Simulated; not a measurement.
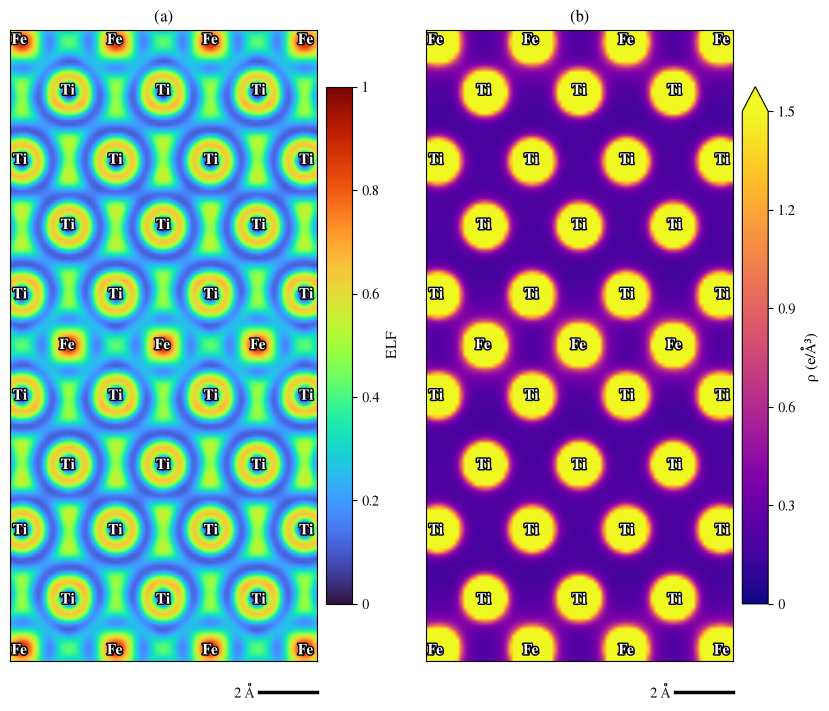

*Ti$_{4}$Fe. (a) ELF; (b) valence charge density (pseudo) on the (010) plane of the conventional cell.*

Space group Fmmm; a structure from a database of computed crystals, not necessarily the ambient phase; the program warned that a starting moment wasn't kept; spin-polarised, but the moments vanished.

All numbers below come from an electronic-structure code, the program Kohn-Sham DFT of a periodic cell, PBE, built-in PAW.

**Read the bonding off the picture.**

- The plane passes through Fe and Ti nuclei.
- Ti–Fe (2.40 Å): the density is about 0.39 e/Å³ at the midpoint; the ELF is about 0.25 at the midpoint; no localised pair shows between them.
- Ti–Ti (2.78 Å): the density is about 0.2 e/Å³ at the midpoint; the ELF is about 0.15 at the midpoint; no localised pair shows between them.
- Ti–Ti (2.90 Å): ρ at the midpoint is about 0.18 e/Å³; the ELF is about 0.20 at the midpoint; no shared electron pair shows on this line.
- Between the atoms the lowest density in this plane is 0.16 e/Å³.
- The features right at Fe and Ti lie inside the PAW spheres, where the map follows smoothed inner orbitals and isn't to be read closely.

**Metal or insulator at this level of theory?**

It is gapless in this calculation (a metal or semimetal).

Cost: the PBE single point behind this (5 atoms in its input) took 92 s of wall time on 2 threads of Arm Neoverse V1, with a peak memory of 0.98 GiB. The command was `dft run input.yaml --threads 2 --pin off --max-ram 5120MiB --backend cpu --events-out ev --progress --plain --runs-dir out`. The host was shared, and the program was a development build.
